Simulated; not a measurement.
# Charge state 0 of V_Zr-V_O in ZrO2 (Pca2_1), part 2 of 2

One charge state (0) of a complex in ZrO2 (Pca2_1), run in a cell of 96 host atoms with 1 Zr and 1 O taken out.

Plane-wave PAW DFT, PBEsol; relaxation and single points of a defect supercell.

So far: Starting point; Relaxation, PBEsol.

## 2. Relaxation, PBEsol (continued)

Level of this step: plane-wave PAW DFT, PBEsol; relaxation of all atoms of a defect supercell; PAW set soft_1.

The steps of the relaxation:

| step | energy less that of the first step (eV) | largest force component (eV/Å) |
| --- | --- | --- |
| 1 | 0.0000 | 3.0982 |
| 2 | -3.5583 | 1.1398 |
| 3 | -4.3336 | 0.4119 |
| 4 | -4.4542 | 0.2071 |
| 5 | -4.4941 | 0.1870 |
| 6 | -4.5149 | 0.1380 |
| 7 | -4.5280 | 0.1005 |
| 8 | -4.5415 | 0.1180 |
| 9 | -4.7373 | 1.1270 |
| 10 | -5.1235 | 1.7227 |
| 11 | -5.2671 | 1.9288 |
| 12 | -5.4209 | 0.3970 |
| 13 | -5.4596 | 0.1222 |
| 14 | -5.4642 | 0.0349 |
| 15 | -5.4462 | 0.1860 |
| 16 | -5.4669 | 0.0271 |
| 17 | -5.4677 | 0.0163 |

Relaxation step 15 was tried and not accepted.

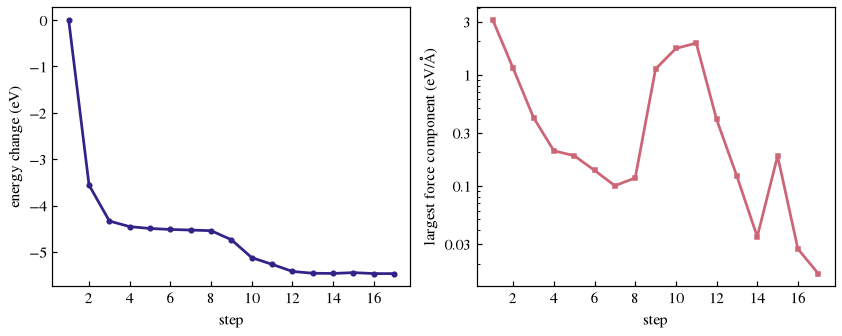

Energy and largest force along the relaxation.

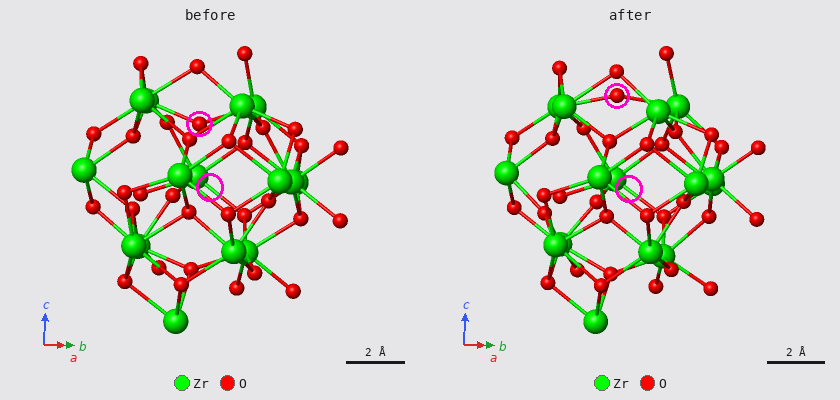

Before and after: the atoms that start within 5 Å of the centre. O36, which moves most, is ringed if it is among them. A ring with no atom in it marks the empty centre.

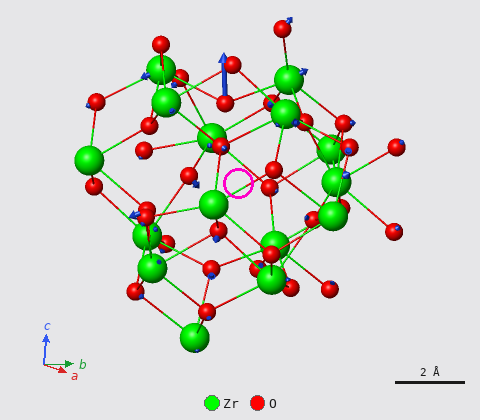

Displacements in the relaxation from the typed sites near the centre, exaggerated; the longest in the cell stands for 1.13 Å. A ring marks the centre wherever it is empty.

The atoms that moved most (Å, from the sites as typed, ahead of the random displacement):

| atom | dx | dy | dz | length |
| --- | --- | --- | --- | --- |
| O36 | -0.220 | 0.043 | 1.107 | 1.130 |
| O90 | -0.008 | -0.386 | 0.076 | 0.393 |
| O18 | 0.087 | 0.102 | -0.301 | 0.329 |
| O93 | -0.188 | -0.219 | -0.141 | 0.322 |
| Zr26 | -0.134 | -0.199 | -0.108 | 0.263 |
| Zr28 | 0.120 | 0.175 | 0.136 | 0.253 |
| O42 | 0.110 | 0.128 | -0.181 | 0.248 |
| Zr77 | 0.183 | 0.010 | 0.156 | 0.241 |

The largest force component ends at 0.0163 eV/Å, within the tolerance of 0.02 eV/Å. The energy fell by 5.47 eV, counted from the randomly displaced start.

The atoms nearest to the centre after the run:

| atom | distance (Å) |
| --- | --- |
| O42 | 2.172 |
| O91 | 2.533 |
| O84 | 2.684 |
| O86 | 2.713 |
| O89 | 2.968 |
| Zr4 | 3.011 |
| Zr77 | 3.060 |
| O93 | 3.138 |
| O90 | 3.158 |

## 3. Single point on the relaxed structure

The relaxed structure is kept and the sampling changed to a 2×2×2 shifted mesh. This run also reports how far each state near the gap is spread.

The sampling is now a 2×2×2 shifted mesh.

Input file q0.point/input.yaml:

```yaml
crystal:
  checkpoint: "../q0.relax.run"
  host: checkpoint
basis:
  ecutwfc: 420
  xc_grid: 2
hamiltonian:
  xc: pbesol
  pseudopotentials: { kind: paw, paw: { folder: soft_1 }, xc_functional: pbe }
kpoints:
  mp_grid: { grid: [2, 2, 2], shift: [0.5, 0.5, 0.5] }
scf:
  occupations: { method: fermi_dirac, width: 0.01 }
  max_iter: 60
output:
  forces: true
  eigenvalues: true
  charged_corrections:
    epsilon: [5.41, 5.73, 5.43]
    static_epsilon: [22.67, 29.02, 27.41]
    defect_position: [0.550048, 0.450696, 0.588981]
  eigenstates: { localisation: true }
  populations: true
  band_densities: [{ bands: [v1, v1] }, { bands: [c1, c1] }]
  write_density: true
  write_potential: true
  volumetric_format: npy
  elf: true
checkpoint:
  read: "../q0.relax.run"
  write: "../q0.point.run"
  compress: false
  write_wavefunctions: false
  write_every: 100000
```

Launch:

```console
$ dft run input.yaml --threads 4 --pin off --max-ram 15073MiB --backend cpu --events-out ev --progress --plain --runs-dir out
```

Numbers of over 12 decimals in the logs are rounded to 6 here.

The log of the run:

```text
[...]
crystal.checkpoint: the structure is that of <dir>, a `relax` run, at its step 17: its result, under pbesol at a charge of 0 e; 94 atoms read, 0 with a starting moment; crystal.structure_sha256 for this input is
[...]
Crystal: 94 atoms, lattice volume = 1076.888 Å³
Basis set: ecut = 420 eV, 21045 PW (Γ), exchange–correlation on 144×160×144 points (8 copies of the dense FFT grid, shifted against one another)
Bands: 469, of which v1, the nominal top of the filled ones, is band 375 counted from 1 (374 counted from 0)
Symmetry: 1 space group operations
[...]
k-points: 4 of 8 (time reversal used)
[...]
Stability of the state it starts from, as read at its close in the unpolarized treatment: not read negative (Ritz values of 1 − χ₀K, real part plus size of imaginary part, from 1.0 to 1.2, by its mixing steps under no symmetry)
[...]
iter 1 solved again at ethr=6.18e-8 eV; its pass at ethr=3.10e-3 eV (dr2=4.63e-4 eV) is discarded
[...]
SCF iter   6: F=-163482.743917 eV  HF=-163482.743917 eV  |F-HF|=2.91e-11  |Δ(HF+E_count)|=   1.65e-8  Δρ=8.61e-7  dr2=7.36e-9  ethr=1.33e-11  ⟨swp⟩=9.0  Hψ=11047  notcnv=0
SCF 1 converged in 6 iterations: F = -163482.743917 eV  dr2 = 7.36e-9
[...]
SCF converged after 6 iterations
Free energy (F): -163482.743917 eV
[...]
Internal energy: -163482.743917 eV  (E = F + TS)
E sigma→0 (E₀):  -163482.743917 eV
Fermi energy:    12.297959 eV
[...]
--- Forces (eV/Å), atoms counted from 1 ---
  atom   1  Zr     0.00449087    -0.00448569     0.00406662
  atom   2  Zr     0.01266664     0.00936595    -0.00511239
  [... 1 atom left out ...]
  atom   4  Zr     0.00155730     0.00620817     0.00210901
  [... 7 atoms left out ...]
  atom  12  O     -0.00840966    -0.00982968    -0.00125019
  [... 29 atoms left out ...]
  atom  42  O      0.00068950     0.00859150    -0.00135843
  [... 34 atoms left out ...]
  atom  77  Zr    -0.00809457     0.01004247     0.00791516
  [... 6 atoms left out ...]
  atom  84  O     -0.00374587     0.00109790     0.00204547
  [... 1 atom left out ...]
  atom  86  O      0.00375702     0.00982305    -0.00414559
  [... 2 atoms left out ...]
  atom  89  O      0.00143690    -0.00790580    -0.00494600
  atom  90  O     -0.00167800     0.00072443    -0.01035761
  atom  91  O     -0.00241049    -0.00119942    -0.00099426
  [... 1 atom left out ...]
  atom  93  O     -0.00217679    -0.00617854    -0.00564704
  [... 1 atom left out ...]
  max |Σ_I F_I| component: 4.53e-5 eV/Å
--- Band table (eV) ---
[...]
[... further k-points left out ...]
--- Löwdin populations: 94 sites ---
  site symbol       q [e]
     0     Zr     10.5791
     1     Zr     10.5635
  [... 1 atom left out ...]
     3     Zr     10.5590
  [... 7 atoms left out ...]
    11      O      6.6585
  [... 29 atoms left out ...]
    41      O      6.6304
  [... 34 atoms left out ...]
    76     Zr     10.5660
  [... 6 atoms left out ...]
    83      O      6.6726
  [... 1 atom left out ...]
    85      O      6.6095
  [... 2 atoms left out ...]
    88      O      6.6689
    89      O      6.6910
    90      O      6.6009
  [... 1 atom left out ...]
    92      O      6.6193
  [... 1 atom left out ...]
  spilling = 0.004185 (of n_electrons = 750.000000)
--- Band densities, each state counted as filled ---
  window                                       electrons  max residual (eV)  cut levels
  bands: [v1, v1]                               2.000000             1.6e-9           0
  bands: [c1, c1]                               2.000000             8.9e-5           0
```

Wall time 3.1 min (4 threads of Arm Neoverse V2, shared host); peak memory 8.1 GiB.

In the SCF lines HF is the Harris–Foulkes energy and dr2 the Hartree energy of the density residual, in eV; the loop may stop once dr2 is under the threshold and the program's other checks hold. Hψ counts applications of the Hamiltonian.

Under PBEsol at a 2×2×2 shifted mesh the largest force component on this structure is 0.02 eV/Å.

States next to the filling edge at the first k-point, on the run's own zero (eigenstates.tsv). The participation number counts the atoms that a state is spread over, of 94; bands count from 0.

| spin | band | energy (eV) | occupation | participation | largest share on | share |
| --- | --- | --- | --- | --- | --- | --- |
| both | 369 | 10.417 | 2.00 | 18.7 | O42 | 0.15 |
| both | 370 | 10.453 | 2.00 | 38.7 | O41 | 0.06 |
| both | 371 | 10.490 | 2.00 | 25.0 | O59 | 0.11 |
| both | 372 | 10.525 | 2.00 | 26.2 | O13 | 0.10 |
| both | 373 | 10.586 | 2.00 | 27.7 | O86 | 0.10 |
| both | 374 | 10.702 | 2.00 | 11.8 | O93 | 0.17 |
| both | 375 | 13.902 | 0.00 | 6.3 | O36 | 0.26 |
| both | 376 | 14.540 | 0.00 | 42.5 | Zr5 | 0.09 |
| both | 377 | 14.600 | 0.00 | 47.5 | Zr25 | 0.05 |
| both | 378 | 14.656 | 0.00 | 39.6 | Zr4 | 0.09 |
| both | 379 | 14.685 | 0.00 | 49.1 | Zr8 | 0.05 |

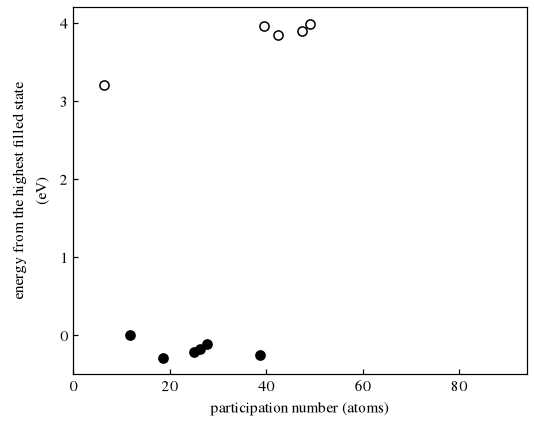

States next to the filling edge at the first k-point: energy against spread. Filled marks are occupied, open marks empty.

Under PBEsol at the first k-point of a 2×2×2 shifted mesh, the highest filled state is spread over 12 of 94 atoms, and the lowest empty one, 3.20 eV above it, is spread over 6 of 94 atoms.

Löwdin populations of the atoms near the centre, and their excess over far atoms of the same element, which can also hold differences between inequivalent host sites (the log counts sites from 0):

| atom | distance from the centre (Å) | electrons | excess |
| --- | --- | --- | --- |
| O42 | 2.17 | 6.630 | -0.032 |
| O91 | 2.53 | 6.601 | -0.061 |
| O84 | 2.68 | 6.673 | 0.011 |
| O86 | 2.71 | 6.610 | -0.052 |
| O89 | 2.97 | 6.669 | 0.007 |
| Zr4 | 3.01 | 10.559 | -0.019 |
| Zr77 | 3.06 | 10.566 | -0.012 |
| O93 | 3.14 | 6.619 | -0.043 |

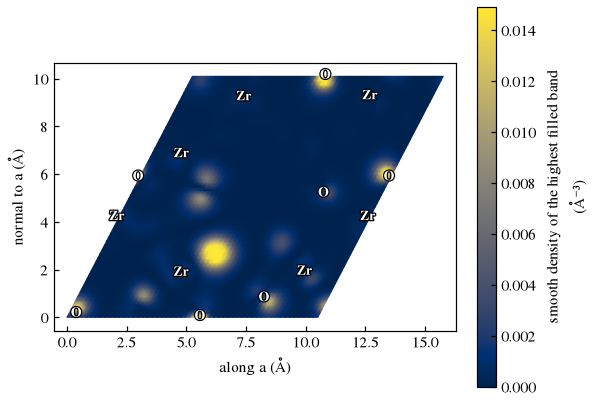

Smooth density of the highest filled band in the ab plane at fractional z = 0.589, through the centre, with atoms of Zr and O within 0.45 Å of it.

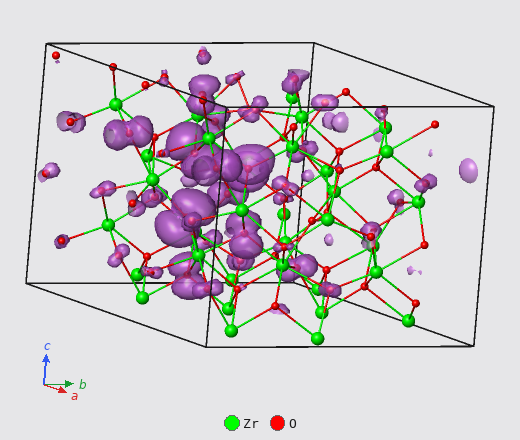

Surface of smooth density of the highest filled band = 0.0095 Å⁻³, which holds about 70 % of the integral of its size. Bonds to atoms that aren't drawn are left out.

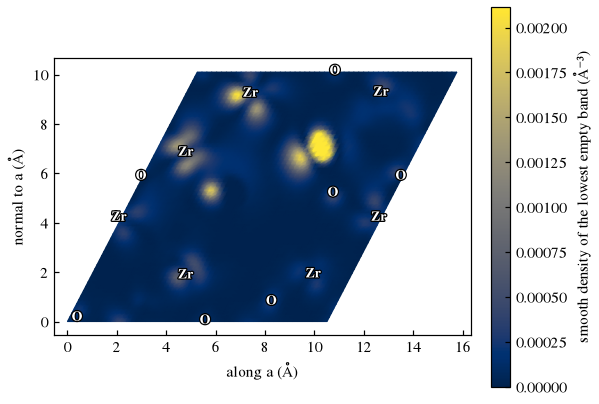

Smooth density of the lowest empty band in the ab plane at fractional z = 0.589, through the centre, with atoms of Zr and O within 0.45 Å of it.

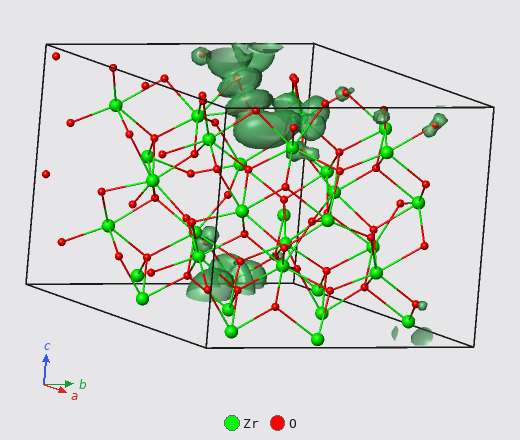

Surface of smooth density of the lowest empty band = 0.017 Å⁻³, which holds about 70 % of the integral of its size. Bonds to atoms that aren't drawn are left out.

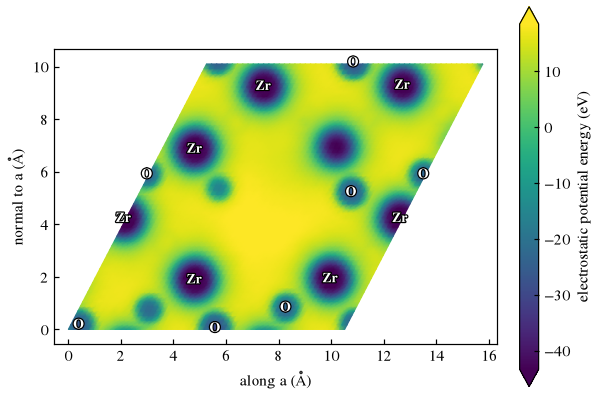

Electrostatic potential energy in the ab plane at fractional z = 0.589, through the centre, with atoms of Zr and O within 0.45 Å of it. With pseudopotentials it is smooth inside the atoms' cores, unlike the true potential.

From the caveats of place-levels on the PBEsol run of this state at a 2×2×2 shifted mesh, each cut to its opening words:

- charge 0: its alignment with the host at atomic sites is doubtful: the mean over the far sites moves by -0.1144 eV from their farther parts to their nearer, more than [...]
- charge 0: the far atoms show a dipole or second moment of the defect's charge, for which the correction takes or leaves out 1.981 eV: further moments aren't read, and [...]

## 4. Summary of results

```
charge                                                                 : 0
total moment                                                           : none, the run has no spin polarisation
energy gained in the first finished relaxation of this state as set up : 5.47 eV, from the randomly displaced start
largest displacement from the ideal sites                              : 1.13 Å
atoms nearest to the centre                                            : O 2.17, O 2.53, O 2.68, O 2.71, O 2.97, Zr 3.01, Zr 3.06 Å
highest filled state at the first k-point                              : spread over 12 of 94 atoms
lowest empty state at the first k-point                                : 3.20 eV above it, spread over 6 of 94 atoms
```

What this shows: At charge 0 the cell relaxes by 5.47 eV from its start (a figure that depends in part on that start) in its first finished relaxation; after the last one (PBEsol) atoms stand up to 1.13 Å from the ideal sites; at the first k-point the highest filled state is spread over 12 of 94 atoms and the lowest empty one lies 3.20 eV above it. place-levels (PBEsol) holds charge 0 at 0 μB (lowest) and 2 μB (0.71 eV over the lowest), and puts (+1/0) at -0.75 eV (with band filling) and (0/−1) at 0.82 eV (no change of the lowest state) above the valence top, with a gap of 3.86 eV. The energy fell by 5.468 eV from the randomly displaced start; against the sites as typed, O36 ends farthest off, by 1.13 Å. Limits: PBEsol makes the gap too small and tends to spread out bound carriers.

[Logs are printed without paths, hosts, clocks, repeated set-up lines and the standing remarks that a program may print on its own settings, such as how far it seeks lower states.]

[Hosts, paths, dates, database ids (printed as entryN), source tags and the programs' standing remarks are cut or masked in the printed files.]

[A defect's name tells the site on which it was built; relaxed atoms can leave that site.]

[For some hosts the program warned that the k-mesh of the response run may be too coarse for force constants and the static dielectric constant; such warnings are not shown here.]
